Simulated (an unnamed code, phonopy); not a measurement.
# Grüneisen parameters and expansion of TiCo (Pm-3m), part 3 of 4

Aim: how the vibrations of TiCo shift with volume, and the expansion that follows. The starting cell is a computed one from a database.

unnamed code; DFT PBE, scalar-relativistic, plane waves, PAW.

So far, highest frequency (cm⁻¹): step 5 (phonons, V/V0 1) 329.

### 9. Phonons, V/V0 0.985

The same q-mesh and k-mesh are kept at every volume, so that much of their error can cancel in the differences.

Input file input.yaml:

```yaml
crystal:
  lattice:
    - [2.9704636106, 0.0, 0.0]
    - [0.0, 2.9704636106, 0.0]
    - [0.0, 0.0, 2.9704636106]
  atoms:
    - { symbol: Ti, position: [0.0, 0.0, 0.0] }
    - { symbol: Co, position: [0.5, 0.5, 0.5], spin: 1.04 }
kpoints:
  mp_grid: { grid: [16, 16, 16] }
hamiltonian:
  xc: pbe
scf:
  occupations: { method: gaussian, width: 0.15 }
  lower_state_search: "off"
output:
  eigenvalues: true
  populations: true
magnetization:
  spin_polarized: true
phonons:
  method: dfpt
  qmesh: [4, 4, 4]
  temperatures: { t_max: 1000, t_step: 50 }
  qpath:
    path:
      - [[0.0, 0.0, 0.0], [0.0, 0.5, 0.0], [0.5, 0.5, 0.0], [0.0, 0.0, 0.0], [0.5, 0.5, 0.5], [0.0, 0.5, 0.0]]
      - [[0.5, 0.5, 0.5], [0.5, 0.5, 0.0]]
    npoints: 10
```

Started as:

```bash
$ dft run input.yaml --threads 8 --pin off --max-ram 16384MiB --backend cpu --events-out ev --progress --plain --runs-dir out
```

Numbers of over 12 decimals in the logs are rounded to 6 here.

Output:

```text
[...]
Crystal: 2 atoms, lattice volume = 26.210 Å³
Basis set: ecut = 420 eV, 485 PW (Γ), exchange–correlation on 40×40×40 points (8 copies of the dense FFT grid, shifted against one another)
Bands: 20, of which v1, the nominal top of the filled ones, is band 15 counted from 1 (14 counted from 0)
Symmetry: 48 space group operations
k-points: 165 of 4096
[...]
ASR residual per site (eV/Å²): 3.29e-5 8.06e-5
  Γ frequencies (cm⁻¹): 0.00 0.00 0.00 234.07 234.07 234.07
--- Phonons (arbitrary-q DFPT): 10 irreducible q on the 4×4×4 mesh ---
[...]
interpolated dispersion: 62 rows × 6 modes
[...]
--- Löwdin populations: 2 sites ---
  site symbol       q [e]    m [muB]
     0     Ti     11.8349    -0.0352
     1     Co     16.8094     0.9328
  spilling = 0.012268 (of n_electrons = 29.000000)
[key lines of the parts left out:]
SCF converged after 27 iterations
Magnetization: 0.8579 μB (14.9289 up, 14.0711 down)
Free energy (F): -7626.630252 eV
Fermi energy:    16.960443 eV
```

The job ended after 8.5 min (8 threads of Arm Neoverse V1, shared host; peak memory 6.3 GiB).

No mode is imaginary beyond numerical noise at the solved wavevectors. The highest zone-centre mode (no LO–TO term) moved by +2.9 % for a volume change of -1.5 %.

### 10. Single point at a scaled cell, V/V0 1.03

Symmetry fixes every atom, so a single point at the scaled cell gives the energy and pressure of this member.

The cell differs from the one that the last finished run ended in (a 2.970 → 3.015 Å, b 2.970 → 3.015 Å, c 2.970 → 3.015 Å).

input.yaml, the sections that differ from step 9:

```yaml
crystal:
  lattice:
    - [3.0150272004, 0.0, 0.0]
    - [0.0, 3.0150272004, 0.0]
    - [0.0, 0.0, 3.0150272004]
  atoms:
    - { symbol: Ti, position: [0.0, 0.0, 0.0] }
    - { symbol: Co, position: [0.5, 0.5, 0.5], spin: 1.07 }
output:
  forces: true
  stress: true
  eigenvalues: true
  populations: true
# kpoints, hamiltonian, scf, magnetization: as in step 9
# phonons: removed
```

Output:

```text
[...]
Crystal: 2 atoms, lattice volume = 27.408 Å³
Basis set: ecut = 420 eV, 515 PW (Γ), exchange–correlation on 48×48×48 points (8 copies of the dense FFT grid, shifted against one another)
Bands: 20, of which v1, the nominal top of the filled ones, is band 15 counted from 1 (14 counted from 0)
Symmetry: 48 space group operations
[...]
k-point 2 ↑: bands = [... 11 lower, 14.2093, 14.2093, 14.2767, 16.4245, 16.5893, 18.3079, 18.3079, 18.6240, ... 1 higher]
  k-point 164 ↓: bands = [... 11 lower, 14.0495, 14.0495, 14.0495, 16.2063, 16.2063, 19.1030, 19.1030, 22.9849, ... 1 higher]
--- Löwdin populations: 2 sites ---
  site symbol       q [e]    m [muB]
     0     Ti     11.8217    -0.0811
     1     Co     16.8090     1.0140
  spilling = 0.012732 (of n_electrons = 29.000000)
[key lines of the parts left out:]
SCF converged after 22 iterations
Magnetization: 0.8860 μB (14.9430 up, 14.0570 down)
Free energy (F): -7626.621600 eV
Fermi energy:    16.077118 eV
P = ⅓ Tr σ = -4.6211 GPa (-46.211 kbar)
```

Elapsed: 3.7 s, on 8 threads; peak memory 0.48 GiB.

The cell carries a net spin moment of 0.89 μB and an absolute one of 1.18 μB.

### 11. Lattice dynamics at this volume, V/V0 1.03

Phonons at this volume give one point of F(V, T); meshes stay fixed along the series.

input.yaml, the sections that differ from step 10:

```yaml
crystal:
  lattice:
    - [3.0150272004, 0.0, 0.0]
    - [0.0, 3.0150272004, 0.0]
    - [0.0, 0.0, 3.0150272004]
  atoms:
    - { symbol: Ti, position: [0.0, 0.0, 0.0] }
    - { symbol: Co, position: [0.5, 0.5, 0.5], spin: 1.13 }
output:
  eigenvalues: true
  populations: true
phonons:
  method: dfpt
  qmesh: [4, 4, 4]
  temperatures: { t_max: 1000, t_step: 50 }
  qpath:
    path:
      - [[0.0, 0.0, 0.0], [0.0, 0.5, 0.0], [0.5, 0.5, 0.0], [0.0, 0.0, 0.0], [0.5, 0.5, 0.5], [0.0, 0.5, 0.0]]
      - [[0.5, 0.5, 0.5], [0.5, 0.5, 0.0]]
    npoints: 10
# kpoints, hamiltonian, scf, magnetization: as in step 10
```

Output:

```text
[...]
Crystal: 2 atoms, lattice volume = 27.408 Å³
Basis set: ecut = 420 eV, 515 PW (Γ), exchange–correlation on 48×48×48 points (8 copies of the dense FFT grid, shifted against one another)
Bands: 20, of which v1, the nominal top of the filled ones, is band 15 counted from 1 (14 counted from 0)
Symmetry: 48 space group operations
k-points: 165 of 4096
[...]
ASR residual per site (eV/Å²): 1.51e-6 1.72e-5
  Γ frequencies (cm⁻¹): 0.00 0.00 0.00 214.46 214.46 214.46
--- Phonons (arbitrary-q DFPT): 10 irreducible q on the 4×4×4 mesh ---
[...]
interpolated dispersion: 62 rows × 6 modes
[...]
--- Löwdin populations: 2 sites ---
  site symbol       q [e]    m [muB]
     0     Ti     11.8217    -0.0811
     1     Co     16.8090     1.0140
  spilling = 0.012732 (of n_electrons = 29.000000)
[key lines of the parts left out:]
SCF converged after 25 iterations
Magnetization: 0.8860 μB (14.9430 up, 14.0570 down)
Free energy (F): -7626.621600 eV
Fermi energy:    16.077125 eV
```

The job ended after 10 min (8 threads; peak memory 6.5 GiB).

No LO-TO term. Phonon branches along the path, in cm⁻¹:

```csv
point,branch 1,branch 2,branch 3,branch 4,branch 5,branch 6
Γ,0,0,0,214,214,214
X,155,155,161,161,176,319
M,142,142,155,157,264,264
Γ,0,0,0,214,214,214
R,170,170,170,259,259,259
X,155,155,161,161,176,319
jump to R,170,170,170,259,259,259
M,142,142,155,157,264,264
```

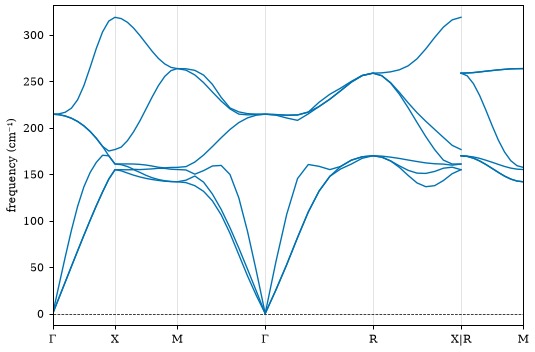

Phonon branches along the path.

No mode is imaginary beyond numerical noise at the solved wavevectors. The highest zone-centre mode (no LO–TO term) moved by -5.7 % for a volume change of +3.0 %.

### 12. A cell at another volume, V/V0 0.97

Symmetry fixes every atom, so a single point at the scaled cell gives the energy and pressure of this member.

The cell differs from the one that the last finished run ended in (a 3.015 → 2.955 Å, b 3.015 → 2.955 Å, c 3.015 → 2.955 Å).

input.yaml, the sections that differ from step 11:

```yaml
crystal:
  lattice:
    - [2.9553079203, 0.0, 0.0]
    - [0.0, 2.9553079203, 0.0]
    - [0.0, 0.0, 2.9553079203]
  atoms:
    - { symbol: Ti, position: [0.0, 0.0, 0.0] }
    - { symbol: Co, position: [0.5, 0.5, 0.5], spin: 1.07 }
output:
  forces: true
  stress: true
  eigenvalues: true
  populations: true
# kpoints, hamiltonian, scf, magnetization: as in step 11
# phonons: removed
```

Output:

```text
[...]
Crystal: 2 atoms, lattice volume = 25.811 Å³
Basis set: ecut = 420 eV, 485 PW (Γ), exchange–correlation on 40×40×40 points (8 copies of the dense FFT grid, shifted against one another)
Bands: 20, of which v1, the nominal top of the filled ones, is band 15 counted from 1 (14 counted from 0)
Symmetry: 48 space group operations
[...]
k-point 2 ↑: bands = [... 11 lower, 15.3349, 15.3349, 15.4085, 17.6491, 17.8425, 19.6542, 19.6542, 20.0012, ... 1 higher]
  k-point 164 ↓: bands = [... 11 lower, 15.0751, 15.0751, 15.0751, 17.2952, 17.2952, 20.5533, 20.5533, 24.6540, ... 1 higher]
--- Löwdin populations: 2 sites ---
  site symbol       q [e]    m [muB]
     0     Ti     11.8393    -0.0212
     1     Co     16.8098     0.9001
  spilling = 0.012099 (of n_electrons = 29.000000)
[key lines of the parts left out:]
SCF converged after 26 iterations
Magnetization: 0.8417 μB (14.9208 up, 14.0792 down)
Free energy (F): -7626.620397 eV
Fermi energy:    17.272895 eV
P = ⅓ Tr σ = 5.3643 GPa (53.643 kbar)
```

Run time: 3.4 s. Hardware: 8 threads; peak memory 0.47 GiB; 23 s of CPU time.

The cell carries a net spin moment of 0.84 μB and an absolute one of 1.02 μB.

### 13. Phonons, V/V0 0.97

Phonons at this volume give one point of F(V, T); meshes stay fixed along the series.

input.yaml, the sections that differ from step 12:

```yaml
crystal:
  lattice:
    - [2.9553079203, 0.0, 0.0]
    - [0.0, 2.9553079203, 0.0]
    - [0.0, 0.0, 2.9553079203]
  atoms:
    - { symbol: Ti, position: [0.0, 0.0, 0.0] }
    - { symbol: Co, position: [0.5, 0.5, 0.5], spin: 1.01 }
output:
  eigenvalues: true
  populations: true
phonons:
  method: dfpt
  qmesh: [4, 4, 4]
  temperatures: { t_max: 1000, t_step: 50 }
  qpath:
    path:
      - [[0.0, 0.0, 0.0], [0.0, 0.5, 0.0], [0.5, 0.5, 0.0], [0.0, 0.0, 0.0], [0.5, 0.5, 0.5], [0.0, 0.5, 0.0]]
      - [[0.5, 0.5, 0.5], [0.5, 0.5, 0.0]]
    npoints: 10
# kpoints, hamiltonian, scf, magnetization: as in step 12
```

Output:

```text
[...]
Crystal: 2 atoms, lattice volume = 25.811 Å³
Basis set: ecut = 420 eV, 485 PW (Γ), exchange–correlation on 40×40×40 points (8 copies of the dense FFT grid, shifted against one another)
Bands: 20, of which v1, the nominal top of the filled ones, is band 15 counted from 1 (14 counted from 0)
Symmetry: 48 space group operations
k-points: 165 of 4096
[...]
ASR residual per site (eV/Å²): 2.42e-5 8.07e-6
  Γ frequencies (cm⁻¹): 0.00 0.00 0.00 240.72 240.72 240.72
--- Phonons (arbitrary-q DFPT): 10 irreducible q on the 4×4×4 mesh ---
[...]
interpolated dispersion: 62 rows × 6 modes
[...]
--- Löwdin populations: 2 sites ---
  site symbol       q [e]    m [muB]
     0     Ti     11.8393    -0.0212
     1     Co     16.8098     0.9002
  spilling = 0.012099 (of n_electrons = 29.000000)
[key lines of the parts left out:]
SCF converged after 26 iterations
Magnetization: 0.8417 μB (14.9208 up, 14.0792 down)
Free energy (F): -7626.620397 eV
Fermi energy:    17.272903 eV
```

It took 8.5 min on 8 threads; peak memory 6.2 GiB.

No mode is imaginary beyond numerical noise at the solved wavevectors. The highest zone-centre mode (no LO–TO term) moved by +5.8 % for a volume change of -3.0 %.

### 14. A cell at another volume, V/V0 1.05

Symmetry fixes every atom, so a single point at the scaled cell gives the energy and pressure of this member.

The cell differs from the one that the last finished run ended in (a 2.955 → 3.034 Å, b 2.955 → 3.034 Å, c 2.955 → 3.034 Å).

input.yaml, the sections that differ from step 13:

```yaml
crystal:
  lattice:
    - [3.0344169757, 0.0, 0.0]
    - [0.0, 3.0344169757, 0.0]
    - [0.0, 0.0, 3.0344169757]
  atoms:
    - { symbol: Ti, position: [0.0, 0.0, 0.0] }
    - { symbol: Co, position: [0.5, 0.5, 0.5], spin: 1.07 }
output:
  forces: true
  stress: true
  eigenvalues: true
  populations: true
# kpoints, hamiltonian, scf, magnetization: as in step 13
# phonons: removed
```

Output:

```text
[...]
Crystal: 2 atoms, lattice volume = 27.940 Å³
Basis set: ecut = 420 eV, 515 PW (Γ), exchange–correlation on 48×48×48 points (8 copies of the dense FFT grid, shifted against one another)
Bands: 20, of which v1, the nominal top of the filled ones, is band 15 counted from 1 (14 counted from 0)
Symmetry: 48 space group operations
[...]
k-point 2 ↑: bands = [... 11 lower, 13.8628, 13.8628, 13.9284, 16.0488, 16.2052, 17.8931, 17.8931, 18.1996, ... 1 higher]
  k-point 164 ↓: bands = [... 11 lower, 13.7315, 13.7315, 13.7315, 15.8675, 15.8675, 18.6534, 18.6534, 22.4697, ... 1 higher]
--- Löwdin populations: 2 sites ---
  site symbol       q [e]    m [muB]
     0     Ti     11.8163    -0.1030
     1     Co     16.8090     1.0460
  spilling = 0.012922 (of n_electrons = 29.000000)
[key lines of the parts left out:]
SCF converged after 20 iterations
Magnetization: 0.8928 μB (14.9464 up, 14.0536 down)
Free energy (F): -7626.601673 eV
Fermi energy:    15.708590 eV
P = ⅓ Tr σ = -7.3270 GPa (-73.270 kbar)
```

The job ended after 3.3 s (8 threads; peak memory 0.48 GiB; 23 s of CPU time).

The cell carries a net spin moment of 0.89 μB and an absolute one of 1.23 μB.

### 15. Phonons, V/V0 1.05

The same q-mesh and k-mesh are kept at every volume, so that much of their error can cancel in the differences.

input.yaml, the sections that differ from step 14:

```yaml
crystal:
  lattice:
    - [3.0344169757, 0.0, 0.0]
    - [0.0, 3.0344169757, 0.0]
    - [0.0, 0.0, 3.0344169757]
  atoms:
    - { symbol: Ti, position: [0.0, 0.0, 0.0] }
    - { symbol: Co, position: [0.5, 0.5, 0.5], spin: 1.16 }
output:
  eigenvalues: true
  populations: true
phonons:
  method: dfpt
  qmesh: [4, 4, 4]
  temperatures: { t_max: 1000, t_step: 50 }
  qpath:
    path:
      - [[0.0, 0.0, 0.0], [0.0, 0.5, 0.0], [0.5, 0.5, 0.0], [0.0, 0.0, 0.0], [0.5, 0.5, 0.5], [0.0, 0.5, 0.0]]
      - [[0.5, 0.5, 0.5], [0.5, 0.5, 0.0]]
    npoints: 10
# kpoints, hamiltonian, scf, magnetization: as in step 14
```

Output:

```text
[...]
Crystal: 2 atoms, lattice volume = 27.940 Å³
Basis set: ecut = 420 eV, 515 PW (Γ), exchange–correlation on 48×48×48 points (8 copies of the dense FFT grid, shifted against one another)
Bands: 20, of which v1, the nominal top of the filled ones, is band 15 counted from 1 (14 counted from 0)
Symmetry: 48 space group operations
k-points: 165 of 4096
[...]
ASR residual per site (eV/Å²): 8.00e-6 1.98e-6
  Γ frequencies (cm⁻¹): 0.00 0.00 0.00 205.95 205.95 205.95
--- Phonons (arbitrary-q DFPT): 10 irreducible q on the 4×4×4 mesh ---
[...]
interpolated dispersion: 62 rows × 6 modes
[...]
--- Löwdin populations: 2 sites ---
  site symbol       q [e]    m [muB]
     0     Ti     11.8162    -0.1031
     1     Co     16.8090     1.0461
  spilling = 0.012922 (of n_electrons = 29.000000)
[key lines of the parts left out:]
SCF converged after 26 iterations
Magnetization: 0.8928 μB (14.9464 up, 14.0536 down)
Free energy (F): -7626.601673 eV
Fermi energy:    15.708566 eV
```

Elapsed: 11 min, on 8 threads; peak memory 6.5 GiB; 79 min of CPU time.

No mode is imaginary beyond numerical noise at the solved wavevectors. The highest zone-centre mode (no LO–TO term) moved by -9.5 % for a volume change of +5.0 %.

### 16. How the modes move with volume

This step: DFT PBE, scalar-relativistic, plane waves, PAW (phonopy 4.10.0).

Numbers from this step:

```yaml
share_of_modes_with_a_negative_grueneisen_parameter: 0.014
```

Mean Grüneisen, by row:

| T (K) | heat-capacity-weighted mean | root mean square |
| --- | --- | --- |
| 50 | 0.883 | 1.064 |
| 100 | 1.119 | 1.238 |
| 200 | 1.204 | 1.306 |
| 300 | 1.221 | 1.321 |
| 500 | 1.23 | 1.328 |
| 800 | 1.233 | 1.33 |

Mean mode Grueneisen parameter against wavenumber:

| wavenumber (cm⁻¹) | mean mode Grueneisen parameter |
| --- | --- |
| 6 | - |
| 27 | -0.396 |
| 49 | -0.18 |
| 82 | 0.256 |
| 104 | 0.551 |
| 126 | 0.755 |
| 148 | 0.855 |
| 180 | 1.46 |
| 202 | 1.66 |
| 224 | 1.71 |
| 246 | 1.64 |
| 279 | 1.64 |
| 300 | 1.37 |
| 322 | 1.14 |

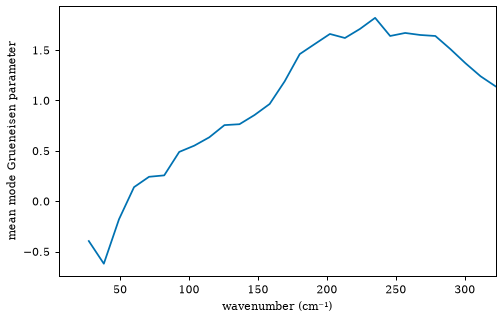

Mean mode Grueneisen parameter, plotted against wavenumber.

Volume series, by row:

| V/V0 | V (Å³/atom) | pressure (GPa) | E - E0 (meV/atom) | gap (eV) | zero-point energy (meV/atom) | lowest on the path (cm⁻¹) | highest at Gamma without the LO-TO term (cm⁻¹) |
| --- | --- | --- | --- | --- | --- | --- | --- |
| 0.97 | 12.91 | 5.364 | 6.974 | 0 | 36.76 | 0 | 240.7 |
| 0.985 | 13.11 | 2.584 | 1.789 | 0 | 36.08 | 0 | 234.1 |
| 1 | 13.3 | -0.001 | 0 | 0 | 35.37 | 0 | 227.5 |
| 1.015 | 13.5 | -2.399 | 1.369 | 0 | 34.65 | 0 | 220.9 |
| 1.03 | 13.7 | -4.621 | 5.663 | 0 | 33.91 | 0 | 214.5 |
| 1.05 | 13.97 | -7.327 | 15.56 | 0 | 32.92 | 0 | 205.9 |

(Continued in part 4 of 4.)

[Logs are printed without paths, hosts, clocks, repeated set-up lines and the standing remarks that a program may print on its own settings, such as how far it seeks lower states.]

[Hosts, paths, dates, database ids (printed as entryN), source tags and the programs' standing remarks are cut or masked in the printed files.]

[A step with changed settings may run another functional than the one named; its input shows which.]

[Pressures of single members of a volume series are the stress at the run's cutoff; with an incomplete basis they can lie off −dE/dV of the same runs, and they are not shown converged.]
